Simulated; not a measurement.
## Single-point calculation, with input and output: Ir

The run: single-point calculation of Ir (Immm, 2 atoms in the cell). Method and program: DFT, PBE, plane waves, PAW, no spin polarisation.

The structure derives from a Materials Project entry. Figures and captions count atoms from 1; the log counts them from 0 in places.

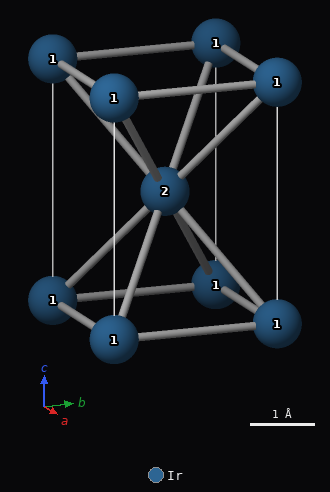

Fig. 1: The input geometry (ball-and-stick view of the cell of the calculation, seen slightly off an axis; atoms are numbered from 1 in the order of the input). Near neighbours in the crystal (not all of them lie inside the picture): Ir has 12 Ir at 2.65 to 2.75 Å.

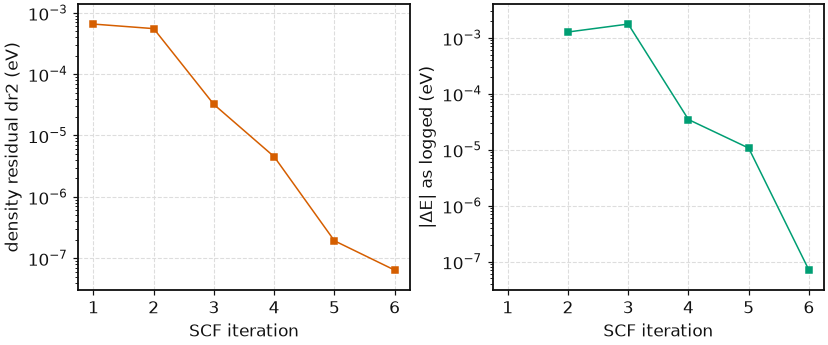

Fig. 2: Convergence of the self-consistent field: density residual dr2 and size of the energy change against the SCF iteration. The residual falls at every step.

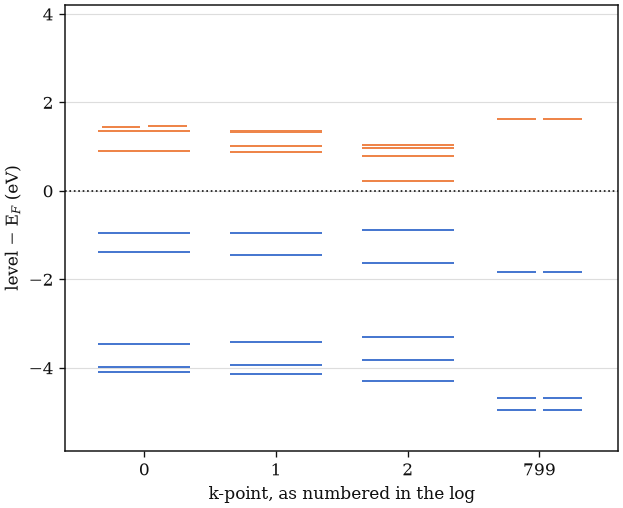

Fig. 3: Kohn–Sham levels near the Fermi level (dotted) at the few k-points that the log prints; levels within 0.02 eV of each other stand side by side. The system is metallic on the full mesh.

The input and output of the run follow.

Input
```yaml
crystal:
  lattice:
    - [1.8772665207, 1.8772665207, 0.0]
    - [-1.9414869585, 1.9414869585, 0.0]
    - [0.0, 0.0, 3.9116974955]
  atoms:
    - { symbol: Ir, position: [0.0, 0.0, 0.0] }
    - { symbol: Ir, position: [0.5, 0.5, 0.5] }
kpoints:
  mp_grid: { grid: [18, 18, 14] }
hamiltonian:
  xc: pbe
scf:
  occupations: { method: gaussian, width: 0.1 }
  mixing: { algorithm: anderson, beta: 0.1, ndim: 4 }
output:
  forces: true
  eigenvalues: true
  stress: true
```

Launch command:
```bash
dft run input.yaml --threads 1 --pin off --max-ram 2560MiB --backend cpu --events-out ev --progress --plain --runs-dir out
```

Log
```
Engine: dft, x86_64-unknown-linux-gnu
Pseudopotentials: kind: paw
Pseudopotential: Ir, paw, valence charge 17, recommended cutoff 420 eV (normal), Ir.paw
Functional definition: PBE
  parameter kappa = 0.804
  parameter beta = 0.06672455060314922
  exchange = pbe_x(kappa = kappa, mu = beta*pi^2/3)
  correlation = pbe_c(beta = beta)
Crystal: 2 atoms, lattice volume = 28.514 Å³
Basis set: ecut = 420 eV, 553 PW (Γ), exchange–correlation on 36×40×54 points (8 copies of the dense FFT grid, shifted against one another)
Bands: 21, of which v1, the nominal top of the filled ones, is band 17 counted from 1 (16 counted from 0)
Symmetry: 16 space group operations
Space group: Immm (ITA 71), of the structure as read, at distance tolerance 3.1e-5 Å
k-points: 800 of 4536
Non-local potential: Ir, projectors of the file, l = 0: 3, l = 1: 2, l = 2: 2, l = 3: 1
PAW form: soft (Blöchl's): semilocal exchange-correlation on the pseudo side does not see the compensation charge
PAW one-centre angular grid: Ir, 590 points (default); XC on 64 Gauss nodes
Initial density: superposition of atomic densities (neutral atoms: chi_scale 0, normalization atom), corrected by the library's trained network
Initial wavefunctions: pseudopotential atomic-orbital guess
Functional: x = pbe(κ = 0.804, μ = 0.2195149727645171), c = pbe(β = 0.06672455060314922)
SCF iter   1: F=—  HF=-23870.569989 eV  |F-HF|=—  |Δ(HF+E_count)|=         —  Δρ=4.06e-3  dr2=6.55e-4  ethr=1.77e-3  ⟨swp⟩=4.5  Hψ=64506  notcnv=0
preconditioner: auto → Kerker (q_TF=auto, 2.809 Å⁻¹)  [metal: Δε(μ)=0.004 eV  Ē_g=7.997 eV  σ=0.100 eV  W_gap=0.02  n_scr=10 (ndim 4)  ℏωp=29.5 eV  f_vac=0.000  D(μ)=1.86/eV (n_scr^D=20)]
SCF iter   2: F=—  HF=-23870.571257 eV  |F-HF|=—  |Δ(HF+E_count)|=   1.27e-3  Δρ=3.72e-3  dr2=5.52e-4  ethr=1.93e-6  ⟨swp⟩=2.9  Hψ=37527  notcnv=0  κ⁻¹=1.0e0(r=1)
SCF iter   3: F=—  HF=-23870.573019 eV  |F-HF|=—  |Δ(HF+E_count)|=   1.76e-3  Δρ=7.66e-4  dr2=3.20e-5  ethr=1.62e-6  ⟨swp⟩=2.0  Hψ=22487  notcnv=0  κ⁻¹=1.0e-3(r=2)
SCF iter   4: F=—  HF=-23870.573053 eV  |F-HF|=—  |Δ(HF+E_count)|=   3.46e-5  Δρ=3.12e-4  dr2=4.51e-6  ethr=9.40e-8  ⟨swp⟩=2.0  Hψ=22998  notcnv=0  κ⁻¹=2.2e-5(r=3)
SCF iter   5: F=—  HF=-23870.573064 eV  |F-HF|=—  |Δ(HF+E_count)|=   1.07e-5  Δρ=4.53e-5  dr2=1.92e-7  ethr=1.33e-8  ⟨swp⟩=2.2  Hψ=20394  notcnv=0  κ⁻¹=2.5e-6(r=3)
SCF iter   6: F=-23870.573064 eV  HF=-23870.573064 eV  |F-HF|=1.17e-7  |Δ(HF+E_count)|=   7.06e-8  Δρ=3.15e-5  dr2=6.39e-8  ethr=2.94e-10  ⟨swp⟩=4.8  Hψ=57285  notcnv=0
SCF 1 converged in 6 iterations: F = -23870.573064 eV  dr2 = 6.39e-8
  greatest PAW one-centre occupation: 1.000 electrons in one spin orbital (limit 2), on the Ir atom at site 1 (counted from 0), in its partial waves of l = 0
SCF converged after 6 iterations
Stability not checked: this state was not tested for a lower state beside it, because the mixer in use, unlike msr1, does not test its closes by its own steps (another_mixer; see scf.mixing.algorithm and scf.lower_state_search)
Free energy (F): -23870.573064 eV
Harris-Foulkes:  -23870.573064 eV  (|F-HF|=1.17e-7)
Internal energy: -23870.563746 eV  (E = F + TS)
E sigma→0 (E₀):  -23870.568405 eV
Entropy (-TS):   -0.009319 eV (-4.659 meV/atom)
Fermi energy:    25.576956 eV
--- Per-component energies (eV) ---
  E_band       = -172.059860
  E_kinetic    = 1246.499128
  E_local      = -2146.415577  (includes V_loc(G=0)·N_el)
  E_nonlocal   = 145.192275
  E_hartree    = 823.528683
  E_xc         = -536.274966
  E_vxc        = -600.659867  (∫ρ·V_xc dr)
  E_paw        = -18446.818408  (= ΣΔE_a)
  E_vpaw       = -463.736803  (= ΣTr[D̂ρ^β])
  E_aug_tail   = 0.000111  (compensation charges beyond the density's cutoff)
  E_ewald      = -4956.274991
  E_smearing   = -0.009319  (= −TS)
  E_closure    = 0.000000  (closes the sum)
  Σ components = -23870.573064   (vs F -23870.573064, Δ=0.00e0)
--- Forces (eV/Å), atoms counted from 1 ---
  atom   1  Ir    -0.00000000     0.00000000     0.00000000
  atom   2  Ir    -0.00000000     0.00000000     0.00000000
  max |Σ_I F_I| component: 4.34e-29 eV/Å
--- Stress (GPa, compression-positive) ---
       10.027901      10.026657       0.000000
       10.026657      10.027901       0.000000
        0.000000       0.000000      -0.003653
  P = ⅓ Tr σ = 6.6840 GPa (66.840 kbar)
--- Band table (eV; the first three rows and the last of 800) ---
  k-point 0: bands = ["-67.2717", "-67.1919", "-24.4914", "-24.0488", "-23.9870", "-23.7768", "-23.7714", "-23.7369", "14.5348", "17.7132", "18.3215", "21.4853", "21.5866", "22.1141", "24.2019", "24.6150", "26.4781", "26.9209", "27.0331", "27.0348", "35.5705"]
  k-point 1: bands = ["-67.2707", "-67.1929", "-24.4830", "-24.0454", "-23.9839", "-23.7864", "-23.7749", "-23.7401", "14.6084", "17.7430", "18.3529", "21.4320", "21.6302", "22.1547", "24.1334", "24.6354", "26.4511", "26.5978", "26.9022", "26.9250", "35.9932"]
  k-point 2: bands = ["-67.2678", "-67.1959", "-24.4581", "-24.0353", "-23.9748", "-23.8145", "-23.7853", "-23.7494", "14.8265", "17.8252", "18.4464", "21.2781", "21.7605", "22.2760", "23.9361", "24.6962", "25.7907", "26.3723", "26.5420", "26.6186", "37.1009"]
  k-point 799: bands = ["-67.1832", "-67.1832", "-24.3466", "-24.3466", "-24.2276", "-24.2276", "-24.0536", "-24.0536", "19.2907", "19.2907", "20.6136", "20.6136", "20.9051", "20.9051", "23.7339", "23.7339", "27.2054", "27.2054", "34.0044", "34.0044", "34.4774"]
```

Key numbers

```json
{"quantity": "outcome", "value": "converged"}
{"quantity": "space group (tolerance 0.01 Å)", "value": "Immm (71)"}
{"quantity": "electrons treated", "value": "34"}
{"quantity": "free energy", "value": "−23870.5731 eV"}
{"quantity": "Fermi energy", "value": "25.577 eV"}
{"quantity": "gap on the k-point mesh", "value": "none (metallic)"}
{"quantity": "pressure", "value": "6.68 GPa"}
{"quantity": "largest force (length of the vector)", "value": "under 0.001 eV/Å"}
{"quantity": "hardware", "value": "1 thread of Intel Xeon @ 2.50GHz (Skylake/Cascade Lake), 64 GiB of memory available, shared host"}
{"quantity": "wall time", "value": "18 s"}
{"quantity": "peak memory", "value": "0.67 GiB"}
```

Settings chosen away from the usual ones: scf.mixing.algorithm set to anderson; scf.mixing.beta set to 0.1; scf.mixing.ndim set to 4; basis.ecutwfc removed. Spin–orbit coupling is left out, which matters for Ir.
